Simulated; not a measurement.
**Single-point calculation of BeCo**

System: BeCo (2 atoms in the cell).
Method: DFT, LDA, plane waves, PAW, spin-polarised.

The structure derives from a Materials Project entry. Figures and captions count atoms from 1; the log counts them from 0 in places.

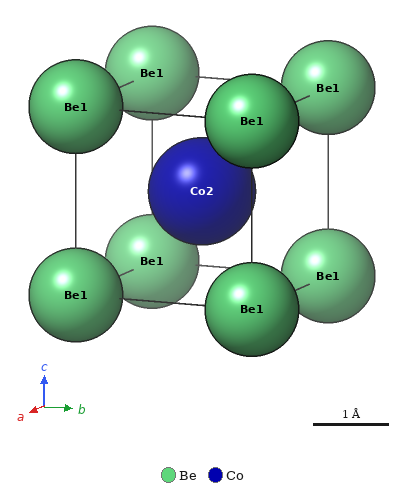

*The input geometry (spheres-only view of the cell of the calculation, seen slightly off an axis; atoms are numbered from 1 in the order of the input).*

## The input
```yaml
crystal:
  lattice:
    - [2.57175331, 0.0, 0.0]
    - [0.0, 2.57175331, 0.0]
    - [0.0, 0.0, 2.57175331]
  atoms:
    - { symbol: Be, position: [0.0, 0.0, 0.0] }
    - { symbol: Co, position: [0.5, 0.5, 0.5], spin: -2.0 }
magnetization:
  spin_polarized: true
kpoints:
  mp_grid: { grid: [13, 13, 13] }
  band_path:
    path:
      - [0.0, 0.0, 0.0]
      - [0.0, 0.5, 0.0]
      - [0.5, 0.5, 0.0]
      - [0.0, 0.0, 0.0]
      - [0.5, 0.5, 0.5]
      - [0.0, 0.5, 0.0]
      - [0.5, 0.5, 0.5]
      - [0.5, 0.5, 0.0]
    npoints: 14
scf:
  occupations: { method: fermi_dirac, width: 0.03 }
  mixing: { preconditioner: local_kerker }
  n_extra_bands: 2
hamiltonian:
  xc: lda
  pseudopotentials: { kind: paw }
output:
  forces: true
  stress: true
  eigenvalues: true
  efg: { contact_densities: true }
  populations: true
  write_density: true
  write_potential: true
  elf: true
  volumetric_format: npy
```

Command:
```bash
dft run input.yaml --threads 1 --pin off --max-ram 3072MiB --backend cpu --events-out ev --progress --plain --runs-dir out
```

## What the program printed
```
Warning: the band count 12 (scf.n_extra_bands) hosts the net moment |M| = 2.0000 μB (N_el = 19) but caps the reachable moment at 2·n_bands − N_el = 5.0000 μB, below the 15 bands that the automatic rule leaves for it — a moment growing past the seed, or the majority channel's smearing tail, pins there with fewer empty majority states than that count leaves; raise or omit scf.n_extra_bands unless the cap is intended
scf.n_extra_bands = 2 over 10 filled bands (N_el = 19.0): the run solves 12 bands
Engine: dft, aarch64-unknown-linux-gnu
Pseudopotentials: kind: paw
Pseudopotential: Be, paw, valence charge 2, recommended cutoff 420 eV (normal), Be.paw
Pseudopotential: Co, paw, valence charge 17, recommended cutoff 420 eV (normal), Co.paw
Functional definition: SPW92
  exchange = slater_x
  correlation = pw_c
Crystal: 2 atoms, lattice volume = 17.009 Å³
Basis set: ecut = 420 eV, 341 PW (Γ)
Bands: 12, of which v1, the nominal top of the filled ones, is band 10 counted from 1 (9 counted from 0)
Symmetry: 48 space group operations
Space group: Pm-3m (ITA 221), of the structure as read, at distance tolerance 2.6e-5 Å
Magnetic group: BNS 221.92 (UNI 1594), of the structure as read, at distance tolerance 2.6e-5 Å
k-points: 84 of 2197
Non-local potential: Be, projectors of the file, l = 0: 2, l = 1: 2, l = 2: 1
Non-local potential: Co, projectors of the file, l = 0: 3, l = 1: 2, l = 2: 3, l = 3: 1
PAW form: soft (Blöchl's): semilocal exchange-correlation on the pseudo side does not see the compensation charge
PAW frozen core: Be, regenerated for the run's functional, and the local potential with it (the file was generated under x = pbe(κ = 0.804, μ = 0.2195149727645171), c = pbe(β = 0.06672455060314922))
PAW frozen core: Co, regenerated for the run's functional, and the local potential with it (the file was generated under x = pbe(κ = 0.804, μ = 0.2195149727645171), c = pbe(β = 0.06672455060314922))
PAW one-centre angular grid: Be, 110 points (default); XC on 64 Gauss nodes
PAW one-centre angular grid: Co, 590 points (default); XC on 64 Gauss nodes
Initial density: superposition of atomic densities (chi_scale 0.1, normalization cell)
Starting moments: Σ|m| = 2 μB on 1 of 2 sites
Initial wavefunctions: pseudopotential atomic-orbital guess
Functional: x = slater, c = lda
spin=Collinear: local-Kerker preconditioning applied to the charge; magnetization (m = ρ↑ − ρ↓) channel mixes plain (no charge-response kernel on spin).
SCF iter   1: F=—  HF=-5151.985477 eV  |F-HF|=—  |Δ(HF+E_count)|=         —  Δρ=2.16e-1 (↑5.10e-2 ↓2.16e-1)  dr2=3.55e0  dr2_m=2.56e0  M=-0.704 μB ∫|m|=0.808 μB  β_m=0.30  ethr=3.10e-3  ⟨swp⟩=5.3  Hψ=10284  notcnv=0
Mixer restart at iter 1: flushing history
SCF iter   2: F=—  HF=-5150.463698 eV  |F-HF|=—  |Δ(HF+E_count)|=    1.52e0  Δρ=1.00e-1 (↑9.33e-2 ↓1.00e-1)  dr2=4.70e-2  dr2_m=1.44e0  M=-0.645 μB ∫|m|=0.746 μB  β_m=0.43  ethr=3.10e-3  ⟨swp⟩=2.7  Hψ=5099  notcnv=0  defer=1
SCF iter   3: F=—  HF=-5151.209435 eV  |F-HF|=—  |Δ(HF+E_count)|=   7.46e-1  Δρ=5.54e-2 (↑5.54e-2 ↓5.28e-2)  dr2=3.84e-3  dr2_m=4.54e-1  M=-0.572 μB ∫|m|=0.660 μB  β_m=0.65  ethr=2.47e-4  ⟨swp⟩=2.3  Hψ=4870  notcnv=0  defer=1
SCF iter   4: F=—  HF=-5151.732992 eV  |F-HF|=—  |Δ(HF+E_count)|=   5.24e-1  Δρ=3.45e-2 (↑3.45e-2 ↓9.07e-3)  dr2=2.43e-1  dr2_m=2.87e-2  M=-0.415 μB ∫|m|=0.488 μB  β_m=0.82  ethr=2.02e-5  ⟨swp⟩=2.5  Hψ=4420  notcnv=0  defer=1
SCF iter   5: F=—  HF=-5151.677932 eV  |F-HF|=—  |Δ(HF+E_count)|=   5.51e-2  Δρ=2.43e-2 (↑2.43e-2 ↓1.43e-2)  dr2=1.45e-1  dr2_m=4.54e-3  M=-0.356 μB ∫|m|=0.403 μB  β_m=0.91  ethr=2.02e-5  ⟨swp⟩=3.7  Hψ=6072  notcnv=0  defer=1
SCF iter   6: F=—  HF=-5151.706704 eV  |F-HF|=—  |Δ(HF+E_count)|=   2.88e-2  Δρ=6.48e-3 (↑6.48e-3 ↓6.46e-3)  dr2=1.63e-2  dr2_m=1.56e-5  M=-0.373 μB ∫|m|=0.425 μB  β_m=0.96  ethr=2.02e-5  ⟨swp⟩=2.2  Hψ=5210  notcnv=0  defer=1
SCF iter   7: F=—  HF=-5151.711731 eV  |F-HF|=—  |Δ(HF+E_count)|=   5.03e-3  Δρ=2.58e-3 (↑2.43e-3 ↓2.58e-3)  dr2=2.65e-3  dr2_m=2.27e-6  M=-0.378 μB ∫|m|=0.431 μB  β_m=0.98  ethr=2.02e-5  ⟨swp⟩=2.0  Hψ=3437  notcnv=0  defer=1
SCF iter   8: F=—  HF=-5151.711844 eV  |F-HF|=—  |Δ(HF+E_count)|=   1.13e-4  Δρ=2.57e-4 (↑1.31e-4 ↓2.57e-4)  dr2=1.68e-5  dr2_m=6.97e-7  M=-0.380 μB ∫|m|=0.433 μB  β_m=0.93  ethr=1.39e-5  ⟨swp⟩=2.1  Hψ=3133  notcnv=0  defer=1
SCF iter   9: F=—  HF=-5151.711847 eV  |F-HF|=—  |Δ(HF+E_count)|=   2.71e-6  Δρ=3.26e-5 (↑3.26e-5 ↓2.39e-5)  dr2=5.68e-8  dr2_m=7.66e-8  M=-0.380 μB ∫|m|=0.433 μB  β_m=0.96  ethr=8.86e-8  ⟨swp⟩=2.1  Hψ=3540  notcnv=0  defer=1
SCF iter  10: F=—  HF=-5151.711847 eV  |F-HF|=—  |Δ(HF+E_count)|=   8.29e-9  Δρ=2.48e-5 (↑1.91e-5 ↓2.48e-5)  dr2=1.72e-7  dr2_m=1.30e-9  M=-0.380 μB ∫|m|=0.433 μB  β_m=0.96  ethr=2.99e-10  ⟨swp⟩=2.0  Hψ=3645  notcnv=0  defer=1
SCF iter  11: F=-5151.711847 eV  HF=-5151.711847 eV  |F-HF|=1.11e-9  |Δ(HF+E_count)|=   2.06e-8  Δρ=1.59e-6 (↑1.54e-6 ↓1.59e-6)  dr2=9.76e-10  dr2_m=1.90e-11  M=-0.380 μB ∫|m|=0.433 μB  ethr=2.99e-10  ⟨swp⟩=5.4  Hψ=11570  notcnv=0
SCF 1 converged in 11 iterations: F = -5151.711847 eV  dr2 = 9.76e-10
  greatest PAW one-centre occupation: 1.001 electrons in one spin orbital (limit 2), on the Co atom at site 1 (counted from 0), in its partial waves of l = 1
```

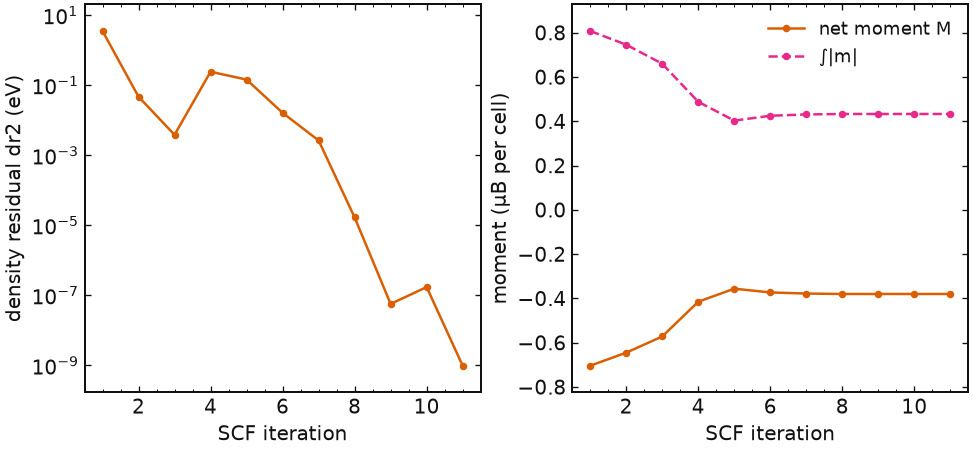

*Convergence of the self-consistent field: density residual dr2 and magnetic moment against the SCF iteration.*

The residual falls unevenly and jumps up by a factor of two or more 2 times on the way down. The net moment goes from −0.7 to −0.4 μB per cell.

```
NSCF: frozen V_eff on 99 k-points
SCF converged after 11 iterations
Magnetization: -0.3797 μB (9.3101 up, 9.6899 down)
Absolute magnetization: 0.4327 μB (∫|ρ↑−ρ↓|, with the PAW one-centre terms)
Spin contamination: 0.0020 ħ² per cell (⟨S²⟩ above its minimum at these occupations)
Per-site moments (μB) at R_I (Å): [(0.016248868047571766, 0.9187215257247707), (-0.39698064913618736, 0.9187215257247707)]
Free energy (F): -5151.711847 eV
Harris-Foulkes:  -5151.711847 eV  (|F-HF|=1.11e-9)
Internal energy: -5151.706995 eV  (E = F + TS)
E sigma→0 (E₀):  -5151.709421 eV
Entropy (-TS):   -0.004852 eV (-2.426 meV/atom)
Fermi energy:    14.771201 eV
--- Per-component energies (eV) ---
  E_band       = -277.806650
  E_kinetic    = 479.722393
  E_local      = -3356.017156  (includes V_loc(G=0)·N_el)
  E_nonlocal   = 464.338140
  E_hartree    = 1427.160924
  E_xc         = -178.891027
  E_vxc        = -227.614282  (∫ρ·V_xc dr)
  E_paw        = -1508.435675  (= ΣΔE_a)
  E_vpaw       = -492.560037  (= ΣTr[D̂ρ^β])
  E_aug_tail   = 0.000067  (compensation charges beyond the density's cutoff)
  E_ewald      = -2480.033198
  E_core_change = 0.448538  (= ΣΔE_core)
  E_smearing   = -0.004852  (= −TS)
  E_closure    = 0.000000  (closes the sum)
  Σ components = -5151.711847   (vs F -5151.711847, Δ=0.00e0)
--- Forces (eV/Å), atoms counted from 1 ---
  atom   1  Be    -0.00000000     0.00000000     0.00000000
  atom   2  Co     0.00000000    -0.00000000    -0.00000000
  max |Σ_I F_I| component: 8.74e-29 eV/Å
--- Stress (GPa, compression-positive) ---
       -8.461668      -0.000000       0.000000
       -0.000000      -8.461668       0.000000
        0.000000       0.000000      -8.461668
  P = ⅓ Tr σ = -8.4617 GPa (-84.617 kbar)
--- PAW observables at the nuclei: V_zz in 10²¹ V/m², potentials from the cell's mean, atoms counted from 1 ---
  atom   1  Be V_zz =    -0.000000   η = 0.0000   by run symmetry: forbidden
            electrostatic potential = -251.188467 V   contact ρ = 232.821226 e/Å³   contact ρ_s (e/Å³): all electrons +0.050811, valence +0.058338
  atom   2  Co V_zz =    -0.000000   η = 0.0000   by run symmetry: forbidden
            electrostatic potential = -3389.530583 V   contact ρ = 114057.227375 e/Å³   contact ρ_s (e/Å³): all electrons +0.455960, valence -0.580237
--- Band table (eV; the first three rows and the last of 168) ---
  k-point 0 ↑: bands = ["-78.6826", "-42.3262", "-42.3262", "-42.3262", "5.1304", "12.0984", "12.0984", "14.9907", "14.9907", "14.9907", "22.5328", "22.5328"]
  k-point 1 ↑: bands = ["-78.6818", "-42.3340", "-42.3255", "-42.3255", "5.2529", "12.1112", "12.1268", "14.8958", "14.8958", "14.9969", "21.8911", "22.7440"]
  k-point 2 ↑: bands = ["-78.6798", "-42.3556", "-42.3236", "-42.3236", "5.6137", "12.1281", "12.2064", "14.6495", "14.6495", "15.0138", "20.4847", "23.3384"]
  k-point 83 ↓: bands = ["-79.1017", "-42.8726", "-42.8724", "-42.8724", "10.6390", "10.7020", "10.7020", "15.2108", "15.2108", "20.0490", "21.1075", "21.1075"]
--- Löwdin populations: 2 sites ---
  site symbol       q [e]    m [muB]
     0     Be      1.0117     0.0034
     1     Co     17.2458    -0.4053
  spilling = 0.039078 (of n_electrons = 19.000000)
```

## File populations.tsv
```
# site	symbol	l	j	q_up	q_dn
# orbitals = lowdin
# n_electrons = 19.000000
# spilling = 0.039078
0	Be	0_2S	-	0.507570	0.504176
1	Co	0_3S	-	0.992911	0.992797
1	Co	0_4S	-	0.520742	0.519597
1	Co	1_3P	-	2.998398	2.998500
1	Co	2_3D	-	3.908181	4.314641
```

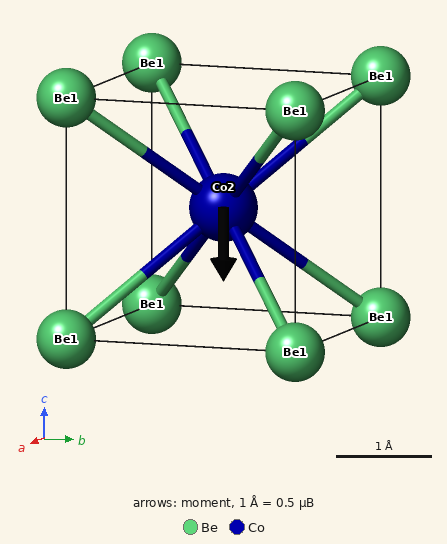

*Magnetic moments of the sites as black arrows (ball-and-stick view of the cell of the calculation, seen slightly off an axis; atoms are numbered from 1 in the order of the input); small moments hardly show. The run is collinear, so the axis drawn is arbitrary.*

Site moments: Co2 (−0.40 μB). They are counted near the atoms and needn't add up to the moment of the cell.

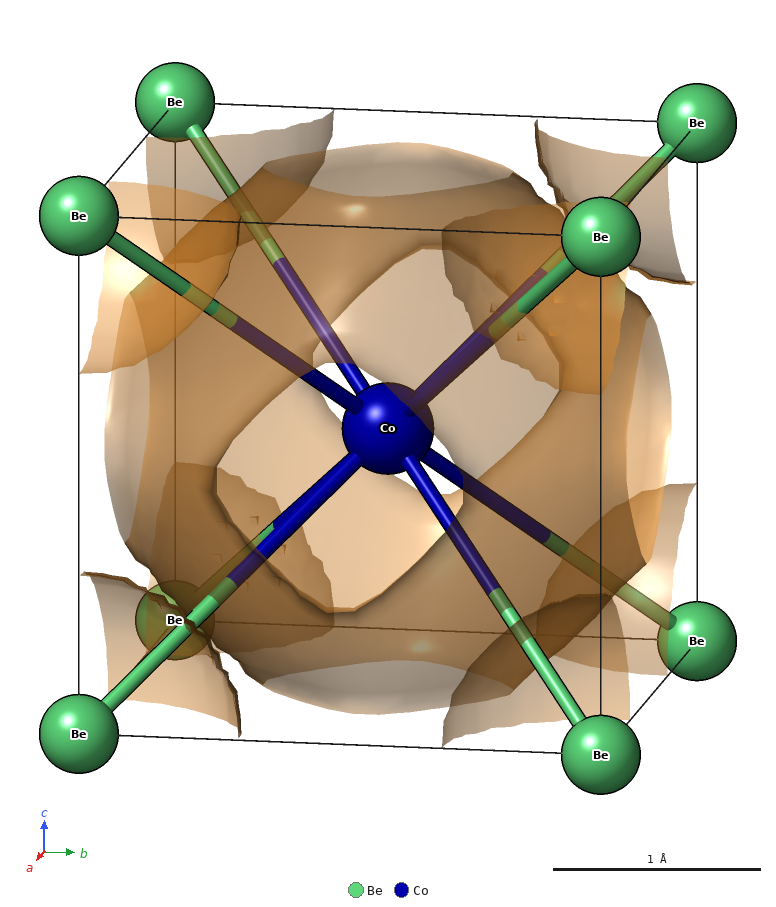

*Isosurface of the electron localisation function at 0.4 (orange), seen slightly off an axis. Only the valence region is drawn (cores and ρ < 0.01 e/Å³ removed). Sticks mark near contacts. The outline is the cell set on symmetry axes.*

The ELF exceeds this value in one network that runs through the whole crystal, counted in one cell of 2 atoms.  Values along the shortest contacts: Be–Co (2.23 Å): the ELF is about 0.30 at the midpoint; no localised pair between them. Core electrons are frozen (PAW), so the fields are smoothed inside the atomic spheres.

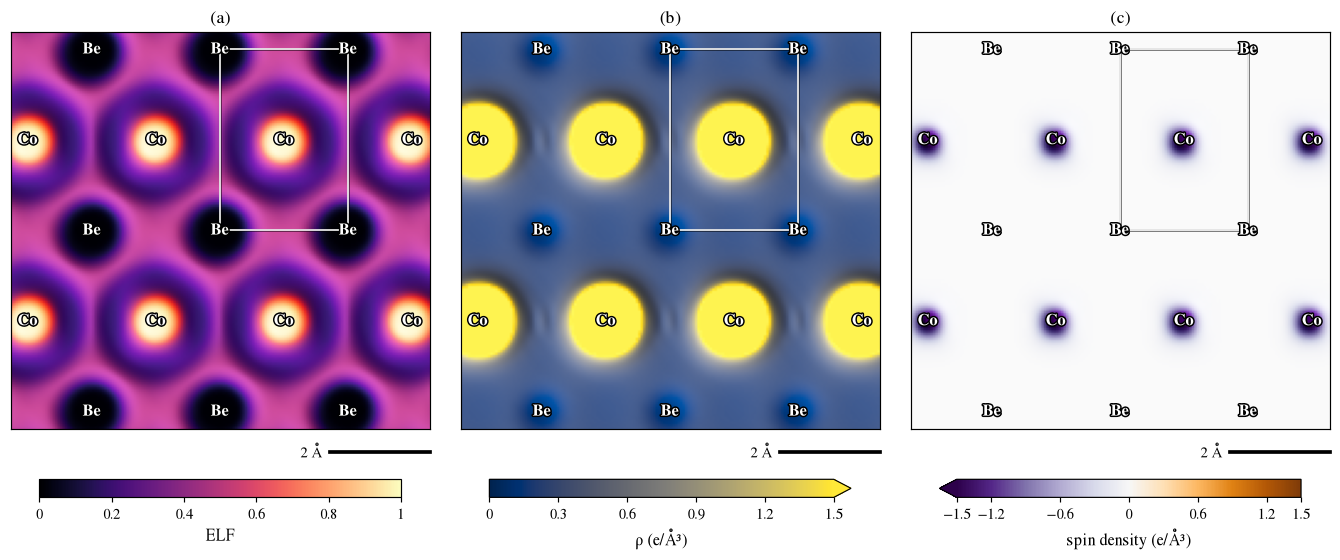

*(a) electron localisation function; (b) valence electron density; (c) spin density (up minus down) on the (110) plane of the conventional cell.*

The section cuts through Be and Co sites. Be–Co (2.23 Å): the density is about 0.39 e/Å³ at the midpoint; the ELF is about 0.30 at the midpoint; no localised pair between them. Away from the nuclei the density in this plane falls to 0.25 e/Å³ at its lowest. The strong features right at Co lie inside the PAW spheres (semicore, d or f shells) and say nothing about bonding. The cell of the calculation (2 atoms) carries 0.4 μB net.

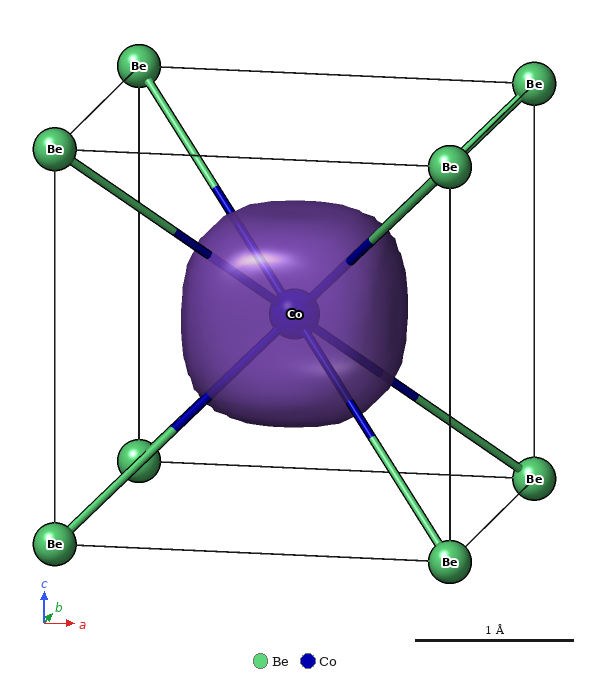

*Isosurfaces of the spin density at +0.04 (orange) and −0.04 e/Å³ (purple), seen slightly off an axis. Sticks mark near contacts. The outline is the cell set on symmetry axes.*

The cell of the calculation (2 atoms) carries 0.4 μB net. Only one sign reaches the isovalue.

## Results in brief

```json
{"quantity": "outcome", "value": "converged"}
{"quantity": "space group (tolerance 0.01 Å)", "value": "Pm-3m (221)"}
{"quantity": "electrons treated", "value": "19"}
{"quantity": "free energy", "value": "−5151.7118 eV"}
{"quantity": "Fermi energy", "value": "14.771 eV"}
{"quantity": "net moment of the cell", "value": "−0.38 μB"}
{"quantity": "integrated absolute moment", "value": "0.43 μB"}
{"quantity": "pressure", "value": "−8.46 GPa"}
{"quantity": "largest force (length of the vector)", "value": "under 0.001 eV/Å"}
{"quantity": "hardware", "value": "1 thread of Arm Neoverse V2, 128 GiB of memory available, shared host"}
{"quantity": "wall time", "value": "6.6 s"}
{"quantity": "peak memory", "value": "0.39 GiB"}
```

## Remarks

Settings chosen away from the usual ones: scf.mixing.preconditioner = "local_kerker", scf.n_extra_bands = 2. The cell is under a tension of 8.5 GPa at this level, so it is not at its equilibrium volume.
